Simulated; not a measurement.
# Fe₃Ge: how its magnetic order melts

Fe₃Ge (space group P6₃/mmc, No. 194); a = 5.169 Å and c = 4.222 Å. Exchange couplings were calculated with the PBE functional (a plane-wave cutoff of 420 eV and 8 × 8 × 8 k-points), in the ferromagnetic state. A classical Heisenberg model with these couplings (pairs out to 10.3 Å, 384 spins in a periodic cell) was then sampled by Monte Carlo. The order parameter is 1 when all spins follow the pattern of the state that the couplings come from.

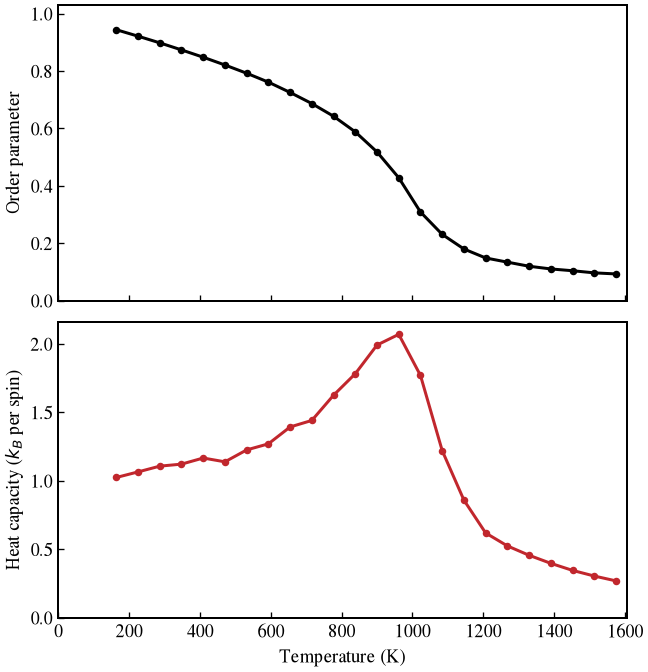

## Read from the plot

1. Read the transition temperature off the plots.
2. Mean-field theory with the same couplings gives 1369 K. How far is that from the simulation, and why?

## Answers

1. The heat capacity is highest at 961 K, and the order parameter falls through one half at 912 K.
2. It lies 42 % above the peak. Mean-field theory leaves out fluctuations; the small cell also moves the peak down by a few per cent.

Above the transition the order parameter doesn't drop to zero, because the cell holds only 384 spins. The measured Curie temperature is about 650 K (arXiv:2309.06399); the peak computed here lies 48 % above it.

Cost of the run (SCF, exchange couplings and bands, from a saved state, PBE, spin-polarised, Fe3Ge, 8 atoms, k-mesh 8×8×8, cutoff 420 eV): 28 min of wall time on 8 threads of Arm Neoverse V2, shared host. The earlier runs whose files it reads are not counted.
